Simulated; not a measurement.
# La (Lanthanum) (001): surface energy and levels, part 2 of 2

This session takes La (Lanthanum) and sets out to cut the (001) surface, relax it and get its surface energy and levels.

DFT r2SCAN, scalar-relativistic, plane waves, PAW. The steps go on from the part before.

## 5. Relaxing the (001) slab

The input, input.yaml:

```yaml
crystal:
  lattice:
    - [3.8170131177, 0.0, 0.0]
    - [-1.9085065588, 3.3056303265, 0.0]
    - [0.0, 0.0, 27.0539565209]
  atoms:
    - { symbol: La, position: [0.3333333333, 0.6666666667, 0.2772237766] }
    - { symbol: La, position: [0.6666666667, 0.3333333333, 0.3886118883] }
    - { symbol: La, position: [0.3333333333, 0.6666666667, 0.5] }
    - { symbol: La, position: [0.6666666667, 0.3333333333, 0.6113881117] }
    - { symbol: La, position: [0.3333333333, 0.6666666667, 0.7227762234] }
basis:
  ecutwfc: 500
kpoints:
  mp_grid: { grid: [9, 9, 1] }
hamiltonian:
  xc: r2scan
scf:
  occupations: { method: gaussian, width: 0.1 }
output:
  forces: true
  eigenvalues: true
relax:
  adjacent_minimum: "off"
  f_tol: 0.02
  max_steps: 60
efield:
  axis: 3
  dipole_correction: true
```

Launch:

```bash
$ dft run input.yaml --threads 1 --pin off --max-ram 2560MiB --backend cpu --events-out ev --progress --plain --runs-dir out
```

The log of the run:

```text
Warning: RAYON_NUM_THREADS=1 ignored (pool sized by the plan → 1); use --threads N
Engine: dft, aarch64-unknown-linux-gnu
Pseudopotentials: kind: paw
Pseudopotential: La, paw, valence charge 11, recommended cutoff 500 eV (meta_gga), La.paw
Functional definition: r2SCAN
  parameter k0 = 0.174
  parameter k1 = 0.065
  parameter a1 = 4.9479
  exchange = r2scan_x(k0 = k0, k1 = k1, a1 = a1)
  correlation = r2scan_c
Crystal: 5 atoms, lattice volume = 341.357 Å³
Basis set: ecut = 500 eV, 8553 PW (Γ), exchange–correlation on 120×120×800 points (64 copies of the dense FFT grid, shifted against one another)
Bands: 33, of which v1, the nominal top of the filled ones, is band 28 counted from 1 (27 counted from 0)
Symmetry: 6 space group operations
k-points: 12 of 81 (time reversal used)
Non-local potential: La, projectors of the file, l = 0: 3, l = 1: 2, l = 2: 2, l = 3: 3
PAW form: soft (Blöchl's): semilocal exchange-correlation on the pseudo side does not see the compensation charge
PAW frozen core: La, regenerated for the run's functional (the file was generated under x = pbe(κ = 0.804, μ = 0.2195149727645171), c = pbe(β = 0.06672455060314922))
PAW one-centre angular grid: La, 974 points (default); XC on 160 Gauss nodes
Initial density: superposition of atomic densities (neutral atoms: chi_scale 0, normalization atom), corrected by the library's trained network
Initial wavefunctions: pseudopotential atomic-orbital guess
Functional: x = r2scan, c = r2scan; τ floored in thin density (d = 2e-4 eV/Å³)
SCF iter   1: F=—  HF=-31321.790150 eV  |F-HF|=—  |Δ(HF+E_count)|=         —  Δρ=7.62e-3  dr2=3.32e0  dr2_τ=1.12e-2  ethr=1.77e-3  p=0.000 e·Å  D=4.71e-14 V/Å  ΔV_dip=-0.00 eV  dr2_dipole=4.58e-8  V_vac-E_F(+/−)=2.77/2.77 eV  ⟨swp⟩=9.1  Hψ=2519  notcnv=0
efield: sawtooth ramp at fractional position 0.9500 (placed from the atoms, in the widest stretch of the axis that holds none; the zero of the levels goes with the place), width 0.1000; the density the first Hamiltonian is built on has a dipole p = 0.000 e·Å; the dipole correction subtracts the counter field D = 4.71e-14 V/Å, which shifts the + side's vacuum level by -0.00 eV against the − side's; the planar-averaged density in the ramp window peaks in size at 9.6e-5 e/Å³
preconditioner: auto → LDOS  [metal: Δε(μ)=0.057 eV  Ē_g=1.545 eV  σ=0.100 eV  W_gap=0.29  n_scr=46 (ndim 8)  ℏωp=7.8 eV  f_vac=0.376  D(μ)=13.84/eV (n_scr^D=124)  β→1.0]
SCF iter   2: F=—  HF=-31321.986265 eV  |F-HF|=—  |Δ(HF+E_count)|=   1.96e-1  Δρ=3.99e-3  dr2=2.02e-1  dr2_τ=3.94e-3  ethr=1.77e-3  p=-0.000 e·Å  D=-6.14e-6 V/Å  ΔV_dip=0.00 eV  dr2_dipole=3.39e-6  V_vac-E_F(+/−)=2.95/2.95 eV  ⟨swp⟩=5.0  Hψ=944  notcnv=0  defer=4
SCF iter   3: F=—  HF=-31321.996848 eV  |F-HF|=—  |Δ(HF+E_count)|=   1.06e-2  Δρ=1.66e-3  dr2=2.07e-1  dr2_τ=7.55e-4  ethr=3.68e-4  p=-0.000 e·Å  D=-1.54e-5 V/Å  ΔV_dip=0.00 eV  dr2_dipole=4.91e-8  V_vac-E_F(+/−)=2.99/2.99 eV  ⟨swp⟩=5.0  Hψ=827  notcnv=0  defer=4
SCF iter   4: F=—  HF=-31321.993446 eV  |F-HF|=—  |Δ(HF+E_count)|=   3.40e-3  Δρ=5.49e-4  dr2=4.89e-3  dr2_τ=8.49e-5  ethr=3.68e-4  p=-0.000 e·Å  D=-1.58e-6 V/Å  ΔV_dip=0.00 eV  dr2_dipole=7.47e-8  V_vac-E_F(+/−)=3.09/3.09 eV  ⟨swp⟩=2.7  Hψ=525  notcnv=0  defer=4
SCF iter   5: F=—  HF=-31321.993417 eV  |F-HF|=—  |Δ(HF+E_count)|=   2.88e-5  Δρ=2.20e-4  dr2=5.43e-4  dr2_τ=4.90e-6  ethr=8.90e-6  p=-0.000 e·Å  D=-7.40e-6 V/Å  ΔV_dip=0.00 eV  dr2_dipole=3.51e-11  V_vac-E_F(+/−)=3.10/3.10 eV  ⟨swp⟩=2.1  Hψ=553  notcnv=0  defer=4
SCF iter   6: F=—  HF=-31321.993610 eV  |F-HF|=—  |Δ(HF+E_count)|=   1.93e-4  Δρ=1.07e-4  dr2=2.19e-4  dr2_τ=1.13e-6  ethr=9.87e-7  p=-0.000 e·Å  D=-2.56e-6 V/Å  ΔV_dip=0.00 eV  dr2_dipole=1.41e-9  V_vac-E_F(+/−)=3.11/3.11 eV  ⟨swp⟩=2.2  Hψ=560  notcnv=0  defer=4
SCF iter   7: F=—  HF=-31321.993622 eV  |F-HF|=—  |Δ(HF+E_count)|=   1.24e-5  Δρ=4.31e-5  dr2=3.17e-5  dr2_τ=2.84e-7  ethr=3.99e-7  p=-0.000 e·Å  D=-2.11e-6 V/Å  ΔV_dip=0.00 eV  dr2_dipole=6.27e-10  V_vac-E_F(+/−)=3.12/3.12 eV  ⟨swp⟩=2.1  Hψ=486  notcnv=0  defer=4
SCF iter   8: F=-31321.993627 eV  HF=-31321.993627 eV  |F-HF|=1.52e-7  |Δ(HF+E_count)|=   4.84e-6  Δρ=1.63e-5  dr2=2.13e-6  dr2_τ=3.64e-8  ethr=1.82e-8  p=-0.000 e·Å  D=-5.15e-7 V/Å  ΔV_dip=0.00 eV  dr2_dipole=4.06e-10  V_vac-E_F(+/−)=3.13/3.13 eV  ⟨swp⟩=13.2  Hψ=2362  notcnv=0
WARN: efield: at this solve's end the planar-averaged density reaches 3.32e-5 e/Å³ inside the ramp window [0.9130, 0.0870] (bound 1e-5 e/Å³); the window's nearer edge stands 5.15 Å from this solve's nearest atom along the axis. Its work functions, free energy, forces, stress, dipole, levels and responses can be off, and this figure does not tell by how much. A short vacuum, a low `basis.ecutwfc` or `basis.ecutrho_ratio` and negative occupations (`scf.occupations.method`) can put density there. See the manual's quickstart, § The vacuum guard
SCF 1 converged in 8 iterations: F = -31321.993627 eV  dr2 = 2.13e-6
relax step   1: F+E_penalty+E_count = -31321.99362694 eV  Δ(F+E_penalty+E_count) = +0.000e0 eV  max|allowed force component| = 1.687e-1 eV/Å  Δτ_max = 0.0000 Å  (8 SCF iters, dr2 threshold 1.00e-5 eV, accepted)
[... 15 lines left out ...]
relax step   2: F+E_penalty+E_count = -31322.00619045 eV  Δ(F+E_penalty+E_count) = -1.256e-2 eV  max|allowed force component| = 6.681e-2 eV/Å  Δτ_max = 0.0600 Å  (8 SCF iters, dr2 threshold 1.78e-6 eV, accepted)
[... 15 lines left out ...]
relax step   3: F+E_penalty+E_count = -31322.00841036 eV  Δ(F+E_penalty+E_count) = -2.220e-3 eV  max|allowed force component| = 2.841e-3 eV/Å  Δτ_max = 0.0378 Å  (10 SCF iters, accepted)
iter 1 solved again at ethr=1.75e-11 eV; its pass at ethr=3.10e-3 eV (dr2=9.64e-9 eV) is discarded
SCF iter   1: F=—  HF=-31322.008410 eV  |F-HF|=—  |Δ(HF+E_count)|=         —  Δρ=1.05e-6  dr2=1.02e-8  dr2_τ=2.02e-10  ethr=1.75e-11  p=-0.000 e·Å  D=-4.12e-7 V/Å  ΔV_dip=0.00 eV  dr2_dipole=1.94e-12  V_vac-E_F(+/−)=3.15/3.15 eV  ⟨swp⟩=1.0  Hψ=1883  notcnv=0
efield: sawtooth ramp at fractional position 0.9500 (kept from the solve that this one continues, or follows in the run), width 0.1000; the density the first Hamiltonian is built on has a dipole p = -0.000 e·Å; the dipole correction subtracts the counter field D = -4.12e-7 V/Å, which shifts the + side's vacuum level by +0.00 eV against the − side's; the planar-averaged density in the ramp window peaks in size at 3.6e-5 e/Å³
preconditioner: auto → LDOS  [metal: Δε(μ)=0.008 eV  Ē_g=1.520 eV  σ=0.100 eV  W_gap=0.05  n_scr=46 (ndim 8)  ℏωp=7.8 eV  f_vac=0.374  D(μ)=13.38/eV (n_scr^D=124)  β→1.0]
SCF iter   2: F=-31322.008410 eV  HF=-31322.008410 eV  |F-HF|=3.27e-11  |Δ(HF+E_count)|=   3.68e-9  Δρ=5.28e-7  dr2=1.88e-9  dr2_τ=4.46e-11  ethr=1.75e-11  p=-0.000 e·Å  D=-2.99e-7 V/Å  ΔV_dip=0.00 eV  dr2_dipole=2.91e-12  V_vac-E_F(+/−)=3.15/3.15 eV  ⟨swp⟩=4.1  Hψ=1243  notcnv=0
WARN: efield: at this solve's end the planar-averaged density reaches 3.58e-5 e/Å³ inside the ramp window [0.9130, 0.0870] (bound 1e-5 e/Å³); the window's nearer edge stands 5.13 Å from this solve's nearest atom along the axis. Its work functions, free energy, forces, stress, dipole, levels and responses can be off, and this figure does not tell by how much. A short vacuum, a low `basis.ecutwfc` or `basis.ecutrho_ratio` and negative occupations (`scf.occupations.method`) can put density there. See the manual's quickstart, § The vacuum guard
SCF 4 converged in 2 iterations: F = -31322.008410 eV  dr2 = 1.88e-9
SCF converged after 2 iterations
Free energy (F): -31322.008410 eV
Harris-Foulkes:  -31322.008410 eV  (|F-HF|=3.27e-11)
Internal energy: -31321.941485 eV  (E = F + TS)
E sigma→0 (E₀):  -31321.974948 eV
Entropy (-TS):   -0.066925 eV (-13.385 meV/atom)
Fermi energy:    4.743884 eV
Dipole field:    D = -0.000002 V/Å  (p = -0.000004 e·Å, saw-weighted, corrected)
Work function:   Φ+ = 3.1464 eV   Φ− = 3.1463 eV
Levels:          The Fermi level and band energies are counted from a zero that moves with the ramp; work functions are not
Vacuum region:   at the solve's end the planar-averaged density reaches 3.58e-5 e/Å³ inside the ramp window [0.9130, 0.0870] (bound 1e-5 e/Å³)
--- Per-component energies (eV) ---
  E_band       = -610.438599
  E_kinetic    = 958.603860
  E_local      = -21117.577045  (includes V_loc(G=0)·N_el)
  E_nonlocal   = 464.486000
  E_hartree    = 10074.163196
  E_xc         = -656.094700
  E_vxc        = -796.810756  (∫ρ·V_xc dr)
  E_paw        = -27184.215358  (= ΣΔE_a)
  E_vpaw       = -309.172676  (= ΣTr[D̂ρ^β])
  E_aug_tail   = 0.000000  (compensation charges beyond the density's cutoff)
  E_vtau       = 41.702597  (kinetic-family band-sum trace: ∫τ·v_τ [+ j·A + Jᵃ·Aᵃ] dr)
  E_efield     = 0.000000  (sawtooth field / dipole correction)
  E_vefield    = 0.000000  (∫n·V_field dr)
  E_ewald      = 6138.349999
  E_core_change = 0.342562  (= ΣΔE_core)
  E_smearing   = -0.066925  (= −TS)
  E_closure    = -0.000000  (closes the sum)
  Σ components = -31322.008410   (vs F -31322.008410, Δ=0.00e0)
--- Forces (eV/Å), atoms counted from 1 ---
  atom   1  La    -0.00000000    -0.00000000    -0.00279886
  atom   2  La     0.00000000     0.00000000     0.00253501
  atom   3  La    -0.00000000    -0.00000000     0.00001415
  atom   4  La     0.00000000     0.00000000    -0.00257004
  atom   5  La     0.00000000    -0.00000000     0.00282021
  max |Σ_I F_I| component: 4.64e-7 eV/Å
--- Band table (eV; the first three rows and the last of 12) ---
  k-point 0: bands = ["-29.5371", "-29.5368", "-29.2981", "-29.0851", "-29.0671", "-13.2258", "-13.1337", "-12.7719", "-12.2971", "-12.2971", "-12.2969", "-12.2969", "-12.2359", "-12.0940", "-12.0940", "-11.9753", "-11.8875", "-11.8875", "-11.8730", "-11.8730", "1.6324", "2.1060", "2.6142", "2.9767", "3.0334", "4.9968", "5.0182", "5.6928", "5.8045", "6.0347", "6.1398", "6.1398", "6.1625"]
[... 3 lines left out ...]
--- Relaxed structure (3 steps of the walk, 3 accepted, 0 SCFs on fresh bases) ---
  F+E_penalty+E_count = -31322.00841036 eV   max|allowed force component| = 2.841e-3 eV/Å
  atoms:
    - { symbol: La, position: [0.33333333333333326, 0.6666666666666665, 0.27649758906516414] }
    - { symbol: La, position: [0.6666666666666665, 0.33333333333333326, 0.3849946952547855] }
    - { symbol: La, position: [0.33333333333333326, 0.6666666666666665, 0.49999981609875865] }
    - { symbol: La, position: [0.6666666666666665, 0.33333333333333326, 0.6150057135269379] }
    - { symbol: La, position: [0.33333333333333326, 0.6666666666666665, 0.7235021860543538] }
```

It took 4.6 min on 1 thread of Arm Neoverse N1, shared host; peak memory 1.2 GiB.

The steps of the relaxation:

```
step  energy from step 1 (eV/cell)  largest force component (eV/Å)
   1                        0.0000                          0.1687
   2                       -0.0126                          0.0668
   3                       -0.0148                          0.0028
```

Step 1 is the start.

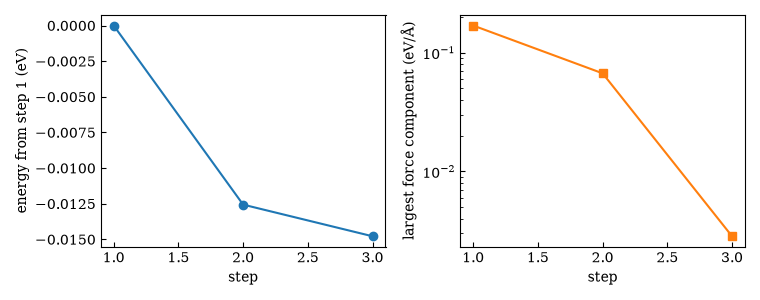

Energy and largest force along the relaxation.

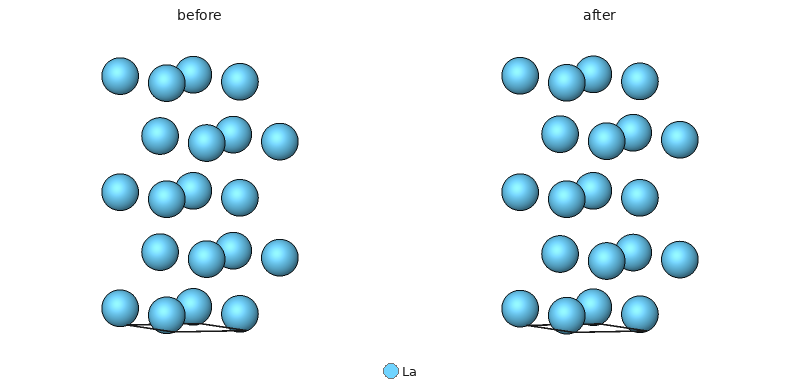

The structure before (left) and after (right) the relaxation, drawn at the same scale.

From the log: work function 3.15 eV.

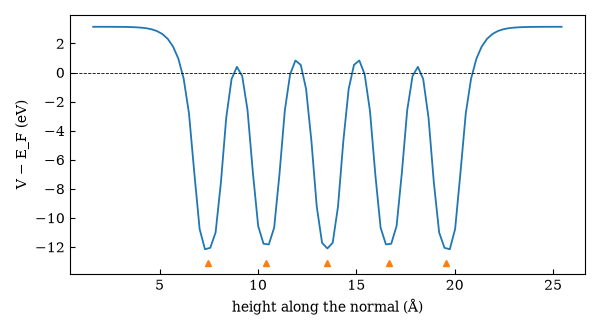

Plane-averaged electrostatic potential energy of an electron across the slab, counted from the Fermi level; triangles mark the atomic planes. The flat parts are the vacuum levels.

## 6. What the (001) slab gives

The surface energy is (E_slab − N·E_bulk) / 2A, with N = 5 atoms and A = 12.62 Å².

|  | as cut | relaxed |
| --- | --- | --- |
| surface energy, mean of both faces | 0.82 J/m² | 0.81 J/m² |
| work function | 3.13 eV | 3.15 eV |
| dipole along +c (e·Å/cell) | 0.000 | 0.000 |

How the layers moved (bottom to top):

| plane | atoms | spacing to the next, as cut (Å) | relaxed (Å) | change (%) | rumpling (Å) |
| --- | --- | --- | --- | --- | --- |
| 1 | La | 3.013 | 2.935 | -2.6 | 0.000 |
| 2 | La | 3.013 | 3.111 | +3.2 | 0.000 |
| 3 | La | 3.013 | 3.111 | +3.2 | 0.000 |
| 4 | La | 3.013 | 2.935 | -2.6 | 0.000 |
| 5 | La |  |  |  | 0.000 |

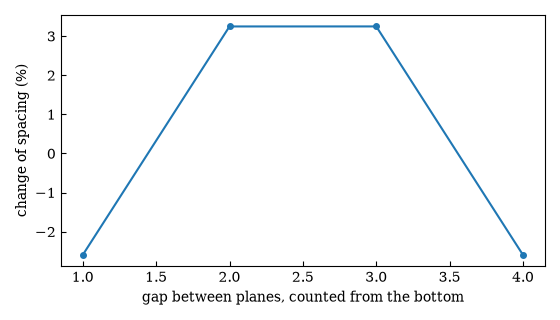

Change of each interlayer spacing on relaxation.

## 7. What came out

What follows sums up all 2 parts.

```
                                 quantity      value
surface energy, (001), cut with La on top  0.81 J/m²
 work function, (001), cut with La on top    3.15 eV
```

In words: On (001) the top spacing contracts by 2.6 %, and relaxation gains 0.010 J/m² a face. Inner planes relax by over 3 % too, so the slab is too thin to hold a bulk-like region. In some runs the vacuum holds more charge than the dipole correction wants, so vacuum levels can be off. Spin-orbit coupling is left out for La.
